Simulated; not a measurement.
# SiH₃Cl (singlet): B2PLYP, RKS PBE0, RPA-PBE over a scan of the distance Cl1–H2 along a hydrogen transfer, cc-pVTZ

How well do these functionals follow the top wave-function level for SiH₃Cl (singlet) over a scan of the distance Cl1–H2 along a hydrogen transfer?

The runs use an electronic-structure code, Gaussian basis; cc-pVTZ, all electrons in the functionals, frozen cores in the correlation of double hybrids and RPA.

To be run: B2PLYP, RKS PBE0, RPA-PBE, at 1.279 Å; 1.336 Å; 1.450 Å; 1.565 Å; 1.679 Å.

### 1 The system

The geometry derives from fragments relaxed apart (PBE0/def2-TZVP) and kept rigid, so it is no stationary point. A hydrogen atom is moved between rigid fragments.

5 atoms, charge 0, spin multiplicity 1.

Atoms are counted from 1 here; the program's logs count them from 0.

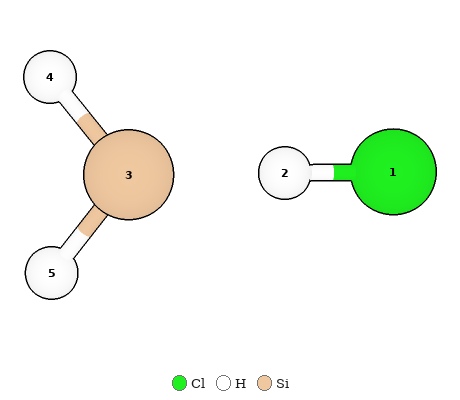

The structure; chlorine green, hydrogen white, silicon light orange; atoms are numbered from 1 in the order of the file.

As a file:

```xyz
5

Cl   -1.4484    0.0265    0.0000
H    -0.1696    0.0265    0.0000
Si    1.6706    0.0265    0.0000
H     2.2828   -0.8478    1.0900
H     2.2828   -0.8478   -1.0900
```

No dispersion term is added.

The geometry shown and the zero of energy belong to the point 1.279 Å. The yardstick, UCCSD(T), and other wave-function levels (R restricted, U unrestricted, valence and pair active spaces) come from earlier runs.

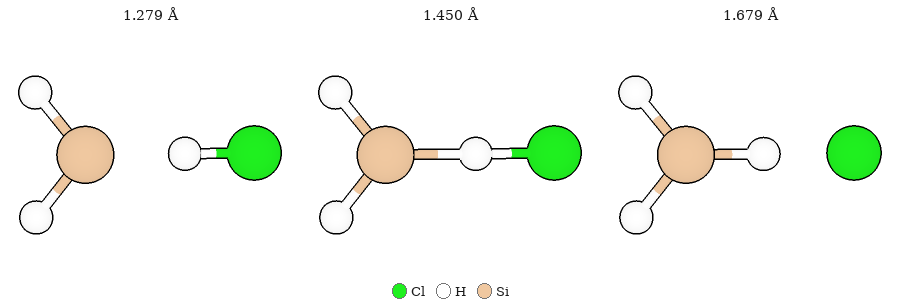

Three points of the scan; sticks are drawn by distance.

### 2 B2PLYP, 1.279 Å

in.yaml reads:

```yaml
crystal:
  periodic: [false, false, false]
  atoms:
    - {symbol: Cl, position_ang: [-1.448406, 0.026478, 0.000000]}
    - {symbol: H, position_ang: [-0.169606, 0.026478, 0.000000]}
    - {symbol: Si, position_ang: [1.670594, 0.026478, 0.000000]}
    - {symbol: H, position_ang: [2.282775, -0.847806, 1.090012]}
    - {symbol: H, position_ang: [2.282775, -0.847806, -1.090012]}
basis:
  gaussian: {orbitals: cc-pVTZ}
magnetization: {spin_polarized: true, initial_magnetization: 0}
hamiltonian: {xc: {name: B2PLYP}}
correlation: {electrons: outside_noble_gas}
```

The run is started by

```sh
$ dft run in.yaml --threads 1 --pin off --events-out ev --progress --plain --max-ram 4096MiB --backend cpu
```

Standard output:

```text
Functional definition: B2PLYP
  name "B2PLYP"
  cite "Grimme, J. Chem. Phys. 124, 034108 (2006) doi:10.1063/1.2148954"
  cite "Becke, Phys. Rev. A 38, 3098 (1988) doi:10.1103/PhysRevA.38.3098"
  cite "Lee, Yang & Parr, Phys. Rev. B 37, 785 (1988) doi:10.1103/PhysRevB.37.785"
  parameter a = 0.53
  parameter c = 0.27
  exchange = (1 - a)*b88_x + a*exact_x
  correlation = (1 - c)*lyp_c + c*(mp2_os + mp2_ss)
635 factors; integrals over basis functions are off by at most 1.3e-3 eV
mean field evaluation 1: about -20437.0253 eV, gradient 8.5e0 eV
mean field evaluation 2: about -20437.0789 eV, gradient 8.5e0 eV
mean field evaluation 4: about -20437.6153 eV, gradient 6.7e-1 eV
mean field evaluation 8: about -20437.6230 eV, gradient 3.7e-2 eV
mean field evaluation 16: about -20437.6230 eV, gradient 6.0e-5 eV
mean field evaluation 32: about -20437.6265 eV, gradient 3.1e-3 eV
mean field -20437.62649939 eV, -751.0689207318 hartree, gradient 7.6e-6 eV, S^2 0.092703; 3 other end points of the search recorded, 0 dependent functions left out
10 core orbitals not correlated: weight in the atoms' cores, before any rotation towards them, 1.000 or more for the frozen orbitals, at most 0.000 for the correlated occupied ones
reference -20437.62664047 eV, -751.0689259165 hartree; 7, 7 occupied and 93, 93 virtual orbitals, 635 factors
second order -10.79825278 eV of doubles, -0.00000000 eV of singles
Total energy: -20440.54216872 eV, -751.1760696035 hartree
```

Wall time 8.5 s (1 thread of AMD EPYC 7R13, shared host).

From the report: ⟨S²⟩ of the determinant 0.093 (pure singlet: 0.00).

### 3 B2PLYP, 1.336 Å

in.yaml reads:

```yaml
crystal:
  periodic: [false, false, false]
  atoms:
    - {symbol: Cl, position_ang: [-1.449272, 0.026478, 0.000000]}
    - {symbol: H, position_ang: [-0.113272, 0.026478, 0.000000]}
    - {symbol: Si, position_ang: [1.669728, 0.026478, 0.000000]}
    - {symbol: H, position_ang: [2.281909, -0.847806, 1.090012]}
    - {symbol: H, position_ang: [2.281908, -0.847806, -1.090012]}
basis:
  gaussian: {orbitals: cc-pVTZ}
magnetization: {spin_polarized: true, initial_magnetization: 0}
hamiltonian: {xc: {name: B2PLYP}}
correlation: {electrons: outside_noble_gas}
```

Launched as before.

Standard output, shortened:

```text
Functional definition: B2PLYP
  name "B2PLYP"
  cite "Grimme, J. Chem. Phys. 124, 034108 (2006) doi:10.1063/1.2148954"
  cite "Becke, Phys. Rev. A 38, 3098 (1988) doi:10.1103/PhysRevA.38.3098"
  cite "Lee, Yang & Parr, Phys. Rev. B 37, 785 (1988) doi:10.1103/PhysRevB.37.785"
[...]
633 factors; integrals over basis functions are off by at most 1.3e-3 eV
[...]
mean field -20437.61188932 eV, -751.0683838216 hartree, gradient 1.4e-6 eV, S^2 0.155016; 3 other end points of the search recorded, 0 dependent functions left out
10 core orbitals not correlated: weight in the atoms' cores, before any rotation towards them, 1.000 or more for the frozen orbitals, at most 0.000 for the correlated occupied ones
reference -20437.61203046 eV, -751.0683890085 hartree; 7, 7 occupied and 93, 93 virtual orbitals, 633 factors
second order -10.81244380 eV of doubles, -0.00000000 eV of singles
Total energy: -20440.53139029 eV, -751.1756735033 hartree
```

Wall time 8 s (1 thread of AMD EPYC 7R13, shared host).

From the report: ⟨S²⟩ of the determinant 0.155 (pure singlet: 0.00).

From 1.279 Å: +0.2 kcal/mol.

### 4 B2PLYP, 1.450 Å

in.yaml reads:

```yaml
crystal:
  periodic: [false, false, false]
  atoms:
    - {symbol: Cl, position_ang: [-1.450998, 0.026478, 0.000000]}
    - {symbol: H, position_ang: [-0.000998, 0.026478, 0.000000]}
    - {symbol: Si, position_ang: [1.668002, 0.026478, 0.000000]}
    - {symbol: H, position_ang: [2.280182, -0.847806, 1.090012]}
    - {symbol: H, position_ang: [2.280182, -0.847806, -1.090012]}
basis:
  gaussian: {orbitals: cc-pVTZ}
magnetization: {spin_polarized: true, initial_magnetization: 0}
hamiltonian: {xc: {name: B2PLYP}}
correlation: {electrons: outside_noble_gas}
```

The command is unchanged.

Standard output, shortened:

```text
Functional definition: B2PLYP
  name "B2PLYP"
  cite "Grimme, J. Chem. Phys. 124, 034108 (2006) doi:10.1063/1.2148954"
  cite "Becke, Phys. Rev. A 38, 3098 (1988) doi:10.1103/PhysRevA.38.3098"
  cite "Lee, Yang & Parr, Phys. Rev. B 37, 785 (1988) doi:10.1103/PhysRevB.37.785"
[...]
633 factors; integrals over basis functions are off by at most 1.3e-3 eV
[...]
mean field -20437.45675935 eV, -751.0626829002 hartree, gradient 4.3e-6 eV, S^2 0.334540; 4 other end points of the search recorded, 0 dependent functions left out
10 core orbitals not correlated: weight in the atoms' cores, before any rotation towards them, 1.000 or more for the frozen orbitals, at most 0.000 for the correlated occupied ones
reference -20437.45690074 eV, -751.0626880963 hartree; 7, 7 occupied and 93, 93 virtual orbitals, 633 factors
second order -10.75130653 eV of doubles, -0.00000000 eV of singles
Total energy: -20440.35975350 eV, -751.1693659677 hartree
```

It took 9 s on 1 thread of AMD EPYC 7R13, shared host.

From the report: ⟨S²⟩ of the determinant 0.335 (pure singlet: 0.00).

From 1.279 Å: +4.2 kcal/mol.

### 5 B2PLYP, 1.565 Å

in.yaml reads:

```yaml
crystal:
  periodic: [false, false, false]
  atoms:
    - {symbol: Cl, position_ang: [-1.452740, 0.026478, 0.000000]}
    - {symbol: H, position_ang: [0.112260, 0.026478, 0.000000]}
    - {symbol: Si, position_ang: [1.666260, 0.026478, 0.000000]}
    - {symbol: H, position_ang: [2.278441, -0.847806, 1.090012]}
    - {symbol: H, position_ang: [2.278441, -0.847806, -1.090012]}
basis:
  gaussian: {orbitals: cc-pVTZ}
magnetization: {spin_polarized: true, initial_magnetization: 0}
hamiltonian: {xc: {name: B2PLYP}}
correlation: {electrons: outside_noble_gas}
```

The command is unchanged.

Standard output, shortened:

```text
Functional definition: B2PLYP
  name "B2PLYP"
  cite "Grimme, J. Chem. Phys. 124, 034108 (2006) doi:10.1063/1.2148954"
  cite "Becke, Phys. Rev. A 38, 3098 (1988) doi:10.1103/PhysRevA.38.3098"
  cite "Lee, Yang & Parr, Phys. Rev. B 37, 785 (1988) doi:10.1103/PhysRevB.37.785"
[...]
633 factors; integrals over basis functions are off by at most 1.3e-3 eV
[...]
mean field -20437.25955900 eV, -751.0554359210 hartree, gradient 1.8e-6 eV, S^2 0.536241; 3 other end points of the search recorded, 0 dependent functions left out
10 core orbitals not correlated: weight in the atoms' cores, before any rotation towards them, 1.000 or more for the frozen orbitals, at most 0.000 for the correlated occupied ones
reference -20437.25970096 eV, -751.0554411381 hartree; 7, 7 occupied and 93, 93 virtual orbitals, 633 factors
second order -10.56003092 eV of doubles, -0.00000000 eV of singles
Total energy: -20440.11090931 eV, -751.1602211123 hartree
```

Run time: 10 s. Hardware: 1 thread of AMD EPYC 7R13, shared host.

From the report: ⟨S²⟩ of the determinant 0.536 (pure singlet: 0.00). The determinant is far from a pure spin state, so its energy mixes those of several spin states (harmless only where they are near-degenerate, as at dissociation).

From 1.279 Å: +9.9 kcal/mol.

### 6 B2PLYP, 1.679 Å

in.yaml reads:

```yaml
crystal:
  periodic: [false, false, false]
  atoms:
    - {symbol: Cl, position_ang: [-1.454466, 0.026478, 0.000000]}
    - {symbol: H, position_ang: [0.224534, 0.026478, 0.000000]}
    - {symbol: Si, position_ang: [1.664534, 0.026478, 0.000000]}
    - {symbol: H, position_ang: [2.276715, -0.847806, 1.090012]}
    - {symbol: H, position_ang: [2.276715, -0.847806, -1.090012]}
basis:
  gaussian: {orbitals: cc-pVTZ}
magnetization: {spin_polarized: true, initial_magnetization: 0}
hamiltonian: {xc: {name: B2PLYP}}
correlation: {electrons: outside_noble_gas}
```

The command is unchanged.

Standard output, shortened:

```text
Functional definition: B2PLYP
  name "B2PLYP"
  cite "Grimme, J. Chem. Phys. 124, 034108 (2006) doi:10.1063/1.2148954"
  cite "Becke, Phys. Rev. A 38, 3098 (1988) doi:10.1103/PhysRevA.38.3098"
  cite "Lee, Yang & Parr, Phys. Rev. B 37, 785 (1988) doi:10.1103/PhysRevB.37.785"
[...]
631 factors; integrals over basis functions are off by at most 1.2e-3 eV
[...]
mean field -20437.03435333 eV, -751.0471597656 hartree, gradient 1.9e-6 eV, S^2 0.687509; 5 other end points of the search recorded, 0 dependent functions left out
10 core orbitals not correlated: weight in the atoms' cores, before any rotation towards them, 1.000 or more for the frozen orbitals, at most 0.000 for the correlated occupied ones
reference -20437.03449593 eV, -751.0471650058 hartree; 7, 7 occupied and 93, 93 virtual orbitals, 631 factors
second order -10.31676794 eV of doubles, -0.00000000 eV of singles
Total energy: -20439.82002327 eV, -751.1495312475 hartree
```

It took 12 s on 1 thread of AMD EPYC 7R13, shared host; peak memory 0.28 GiB.

From the report: ⟨S²⟩ of the determinant 0.688 (pure singlet: 0.00). The determinant is far from a pure spin state, so its energy mixes those of several spin states (harmless only where they are near-degenerate, as at dissociation).

From 1.279 Å: +16.7 kcal/mol.

### 7 RKS PBE0, 1.279 Å

in.yaml reads:

```yaml
crystal:
  periodic: [false, false, false]
  atoms:
    - {symbol: Cl, position_ang: [-1.448406, 0.026478, 0.000000]}
    - {symbol: H, position_ang: [-0.169606, 0.026478, 0.000000]}
    - {symbol: Si, position_ang: [1.670594, 0.026478, 0.000000]}
    - {symbol: H, position_ang: [2.282775, -0.847806, 1.090012]}
    - {symbol: H, position_ang: [2.282775, -0.847806, -1.090012]}
basis:
  gaussian: {orbitals: cc-pVTZ}
hamiltonian: {xc: {name: PBE0}}
```

The command is unchanged.

Standard output:

```text
Functional definition: PBE0
  name "PBE0"
  cite "Adamo & Barone, J. Chem. Phys. 110, 6158 (1999) doi:10.1063/1.478522"
  cite "Perdew, Burke & Ernzerhof, Phys. Rev. Lett. 77, 3865 (1996) doi:10.1103/PhysRevLett.77.3865"
  parent pbe
  parameter a = 0.25
  parameter kappa = 0.804
  parameter beta = 0.06672455060314922
  exchange = (1 - a)*pbe_x(kappa = kappa, mu = beta*pi^2/3) + a*exact_x
  correlation = pbe_c(beta = beta)
763 factors; their error is unknown
mean field evaluation 1: about -20439.1778 eV, gradient 1.3e1 eV
mean field evaluation 2: about -20439.2687 eV, gradient 1.4e1 eV
mean field evaluation 4: about -20439.8127 eV, gradient 5.0e-1 eV
mean field evaluation 8: about -20439.9219 eV, gradient 1.3e-2 eV
mean field -20439.92187906 eV, -751.1532743786 hartree, gradient 6.6e-5 eV, S^2 0.000000; 0 other end points of the search recorded, 0 dependent functions left out
reference -20439.92190326 eV, -751.1532752682 hartree; 17, 17 occupied and 93, 93 virtual orbitals, 763 factors
Total energy: -20439.92190326 eV, -751.1532752682 hartree
```

It took 1.2 s on 1 thread of AMD EPYC 7R13, shared host.

### 8 RKS PBE0, 1.336 Å

in.yaml reads:

```yaml
crystal:
  periodic: [false, false, false]
  atoms:
    - {symbol: Cl, position_ang: [-1.449272, 0.026478, 0.000000]}
    - {symbol: H, position_ang: [-0.113272, 0.026478, 0.000000]}
    - {symbol: Si, position_ang: [1.669728, 0.026478, 0.000000]}
    - {symbol: H, position_ang: [2.281909, -0.847806, 1.090012]}
    - {symbol: H, position_ang: [2.281908, -0.847806, -1.090012]}
basis:
  gaussian: {orbitals: cc-pVTZ}
hamiltonian: {xc: {name: PBE0}}
```

Launched as before.

Standard output:

```text
Functional definition: PBE0
  name "PBE0"
  cite "Adamo & Barone, J. Chem. Phys. 110, 6158 (1999) doi:10.1063/1.478522"
  cite "Perdew, Burke & Ernzerhof, Phys. Rev. Lett. 77, 3865 (1996) doi:10.1103/PhysRevLett.77.3865"
  parent pbe
  parameter a = 0.25
  parameter kappa = 0.804
  parameter beta = 0.06672455060314922
  exchange = (1 - a)*pbe_x(kappa = kappa, mu = beta*pi^2/3) + a*exact_x
  correlation = pbe_c(beta = beta)
763 factors; their error is unknown
mean field evaluation 1: about -20439.1166 eV, gradient 1.4e1 eV
mean field evaluation 2: about -20438.9978 eV, gradient 1.6e1 eV
mean field evaluation 4: about -20439.8306 eV, gradient 6.2e-1 eV
mean field evaluation 8: about -20439.9401 eV, gradient 2.8e-1 eV
mean field evaluation 16: about -20439.9401 eV, gradient 3.7e-5 eV
mean field -20439.94014944 eV, -751.1539458030 hartree, gradient 3.7e-5 eV, S^2 0.000000; 0 other end points of the search recorded, 0 dependent functions left out
reference -20439.94017372 eV, -751.1539466950 hartree; 17, 17 occupied and 93, 93 virtual orbitals, 763 factors
Total energy: -20439.94017372 eV, -751.1539466950 hartree
```

Run time: 1.3 s. Hardware: 1 thread of AMD EPYC 7R13, shared host.

From 1.279 Å: -0.4 kcal/mol.

### 9 RKS PBE0, 1.450 Å

in.yaml reads:

```yaml
crystal:
  periodic: [false, false, false]
  atoms:
    - {symbol: Cl, position_ang: [-1.450998, 0.026478, 0.000000]}
    - {symbol: H, position_ang: [-0.000998, 0.026478, 0.000000]}
    - {symbol: Si, position_ang: [1.668002, 0.026478, 0.000000]}
    - {symbol: H, position_ang: [2.280182, -0.847806, 1.090012]}
    - {symbol: H, position_ang: [2.280182, -0.847806, -1.090012]}
basis:
  gaussian: {orbitals: cc-pVTZ}
hamiltonian: {xc: {name: PBE0}}
```

The command is unchanged.

Standard output:

```text
Functional definition: PBE0
  name "PBE0"
  cite "Adamo & Barone, J. Chem. Phys. 110, 6158 (1999) doi:10.1063/1.478522"
  cite "Perdew, Burke & Ernzerhof, Phys. Rev. Lett. 77, 3865 (1996) doi:10.1103/PhysRevLett.77.3865"
  parent pbe
  parameter a = 0.25
  parameter kappa = 0.804
  parameter beta = 0.06672455060314922
  exchange = (1 - a)*pbe_x(kappa = kappa, mu = beta*pi^2/3) + a*exact_x
  correlation = pbe_c(beta = beta)
763 factors; their error is unknown
mean field evaluation 1: about -20438.6813 eV, gradient 1.6e1 eV
mean field evaluation 2: about -20437.2641 eV, gradient 2.7e1 eV
mean field evaluation 4: about -20439.7022 eV, gradient 1.1e0 eV
mean field evaluation 8: about -20439.8148 eV, gradient 9.2e-2 eV
mean field evaluation 16: about -20439.8148 eV, gradient 4.8e-5 eV
mean field -20439.81484457 eV, -751.1493409339 hartree, gradient 4.8e-5 eV, S^2 0.000000; 0 other end points of the search recorded, 0 dependent functions left out
reference -20439.81486899 eV, -751.1493418312 hartree; 17, 17 occupied and 93, 93 virtual orbitals, 763 factors
Total energy: -20439.81486899 eV, -751.1493418312 hartree
```

Run time: 1.2 s. Hardware: 1 thread of AMD EPYC 7R13, shared host.

From 1.279 Å: +2.5 kcal/mol.

### 10 RKS PBE0, 1.565 Å

in.yaml reads:

```yaml
crystal:
  periodic: [false, false, false]
  atoms:
    - {symbol: Cl, position_ang: [-1.452740, 0.026478, 0.000000]}
    - {symbol: H, position_ang: [0.112260, 0.026478, 0.000000]}
    - {symbol: Si, position_ang: [1.666260, 0.026478, 0.000000]}
    - {symbol: H, position_ang: [2.278441, -0.847806, 1.090012]}
    - {symbol: H, position_ang: [2.278441, -0.847806, -1.090012]}
basis:
  gaussian: {orbitals: cc-pVTZ}
hamiltonian: {xc: {name: PBE0}}
```

The command is unchanged.

Standard output:

```text
Functional definition: PBE0
  name "PBE0"
  cite "Adamo & Barone, J. Chem. Phys. 110, 6158 (1999) doi:10.1063/1.478522"
  cite "Perdew, Burke & Ernzerhof, Phys. Rev. Lett. 77, 3865 (1996) doi:10.1103/PhysRevLett.77.3865"
  parent pbe
  parameter a = 0.25
  parameter kappa = 0.804
  parameter beta = 0.06672455060314922
  exchange = (1 - a)*pbe_x(kappa = kappa, mu = beta*pi^2/3) + a*exact_x
  correlation = pbe_c(beta = beta)
763 factors; their error is unknown
mean field evaluation 1: about -20437.8994 eV, gradient 1.9e1 eV
mean field evaluation 2: about -20432.0893 eV, gradient 4.4e1 eV
mean field evaluation 4: about -20439.4381 eV, gradient 2.2e0 eV
mean field evaluation 8: about -20439.5611 eV, gradient 2.9e-1 eV
mean field evaluation 16: about -20439.5611 eV, gradient 7.2e-5 eV
mean field -20439.56113439 eV, -751.1400172567 hartree, gradient 7.2e-5 eV, S^2 0.000000; 0 other end points of the search recorded, 0 dependent functions left out
reference -20439.56115895 eV, -751.1400181591 hartree; 17, 17 occupied and 93, 93 virtual orbitals, 763 factors
Total energy: -20439.56115895 eV, -751.1400181591 hartree
```

Wall time 1.2 s (1 thread of AMD EPYC 7R13, shared host).

From 1.279 Å: +8.3 kcal/mol.

### 11 RKS PBE0, 1.679 Å

in.yaml reads:

```yaml
crystal:
  periodic: [false, false, false]
  atoms:
    - {symbol: Cl, position_ang: [-1.454466, 0.026478, 0.000000]}
    - {symbol: H, position_ang: [0.224534, 0.026478, 0.000000]}
    - {symbol: Si, position_ang: [1.664534, 0.026478, 0.000000]}
    - {symbol: H, position_ang: [2.276715, -0.847806, 1.090012]}
    - {symbol: H, position_ang: [2.276715, -0.847806, -1.090012]}
basis:
  gaussian: {orbitals: cc-pVTZ}
hamiltonian: {xc: {name: PBE0}}
```

The command is unchanged.

Standard output:

```text
Functional definition: PBE0
  name "PBE0"
  cite "Adamo & Barone, J. Chem. Phys. 110, 6158 (1999) doi:10.1063/1.478522"
  cite "Perdew, Burke & Ernzerhof, Phys. Rev. Lett. 77, 3865 (1996) doi:10.1103/PhysRevLett.77.3865"
  parent pbe
  parameter a = 0.25
  parameter kappa = 0.804
  parameter beta = 0.06672455060314922
  exchange = (1 - a)*pbe_x(kappa = kappa, mu = beta*pi^2/3) + a*exact_x
  correlation = pbe_c(beta = beta)
763 factors; their error is unknown
mean field evaluation 1: about -20436.9106 eV, gradient 2.2e1 eV
mean field evaluation 2: about -20423.9127 eV, gradient 6.0e1 eV
mean field evaluation 4: about -20439.0357 eV, gradient 3.8e0 eV
mean field evaluation 8: about -20439.1937 eV, gradient 2.8e-1 eV
mean field evaluation 16: about -20439.1938 eV, gradient 7.7e-5 eV
mean field -20439.19376846 eV, -751.1265168077 hartree, gradient 7.7e-5 eV, S^2 0.000000; 0 other end points of the search recorded, 0 dependent functions left out
reference -20439.19379313 eV, -751.1265177145 hartree; 17, 17 occupied and 93, 93 virtual orbitals, 763 factors
Total energy: -20439.19379313 eV, -751.1265177145 hartree
```

It took 1.2 s on 1 thread of AMD EPYC 7R13, shared host.

From 1.279 Å: +16.8 kcal/mol.

### 12 RPA-PBE, 1.279 Å

in.yaml reads:

```yaml
crystal:
  periodic: [false, false, false]
  atoms:
    - {symbol: Cl, position_ang: [-1.448406, 0.026478, 0.000000]}
    - {symbol: H, position_ang: [-0.169606, 0.026478, 0.000000]}
    - {symbol: Si, position_ang: [1.670594, 0.026478, 0.000000]}
    - {symbol: H, position_ang: [2.282775, -0.847806, 1.090012]}
    - {symbol: H, position_ang: [2.282775, -0.847806, -1.090012]}
basis:
  gaussian: {orbitals: cc-pVTZ}
magnetization: {spin_polarized: true, initial_magnetization: 0}
hamiltonian: {xc: {name: PBE}}
correlation: {method: rpa, electrons: outside_noble_gas}
```

Same command.

Standard output, shortened:

```text
Functional definition: PBE
  name "PBE"
  cite "Perdew, Burke & Ernzerhof, Phys. Rev. Lett. 77, 3865 (1996) doi:10.1103/PhysRevLett.77.3865"
  parent pbe
[...]
635 factors; integrals over basis functions are off by at most 1.3e-3 eV
[...]
mean field -20438.18670249 eV, -751.0895078159 hartree, gradient 4.6e-6 eV, S^2 0.000000; 4 other end points of the search recorded, 0 dependent functions left out
10 core orbitals not correlated: weight in the atoms' cores, before any rotation towards them, 1.000 or more for the frozen orbitals, at most 0.000 for the correlated occupied ones
reference -20410.83762608 eV, -750.0844477958 hartree; 7, 7 occupied and 93, 93 virtual orbitals, 635 factors
Total energy: -20427.14537241 eV, -750.6837464196 hartree
```

Run time: 4.7 s. Hardware: 1 thread of AMD EPYC 7R13, shared host.

From the report: ⟨S²⟩ of the determinant 0.000 (pure singlet: 0.00).

(Part 1 of 2 ends here.)
